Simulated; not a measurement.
# Electron–phonon coupling in Rb

Rb, cubic, space group Im3̄m (No. 229); a = 5.672 Å. Computed with PBE: phonons by linear response on 4 × 4 × 4 wavevectors and couplings interpolated to a 24 × 24 × 24 mesh, at the computed lattice constants.

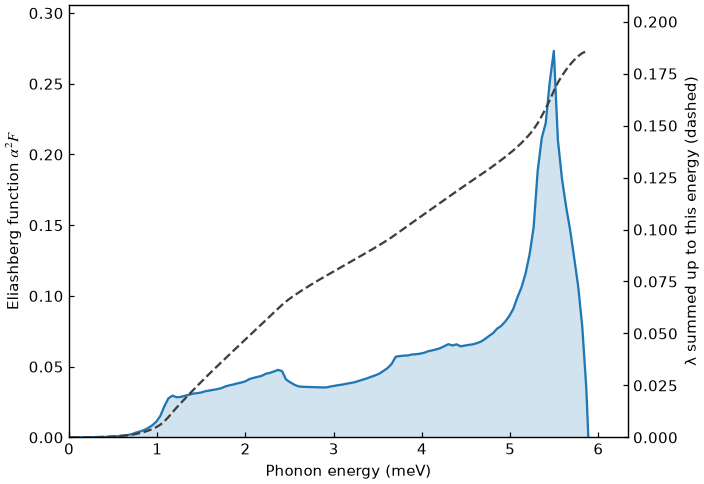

α²F counts the phonons at each energy, weighted by how strongly they scatter electrons at the Fermi level; λ is twice the integral of α²F(ω)/ω. The dashed line ends at λ = 0.19. Half of it comes from phonons under 3.5 meV, although α²F peaks at 5.5 meV: each phonon counts with one over its energy. The logarithmic mean of the phonon energies, weighted by the coupling, is 3.0 meV. The density of states at the Fermi level is 0.45 per eV, spin and cell. Halving the mesh of the coupling within this run changes λ by 3 %, so it is settled no better than that.

Measured cost: 52 s on 1 × NVIDIA GB200 (shared by up to 2 runs) with 16 threads of Arm Neoverse V2, shared host (DFPT phonons and electron-phonon coupling, PBE, Rb, 1 atom, k-mesh 16×16×16, cutoff 420 eV, q-mesh 4×4×4, dense mesh 24×24×24).
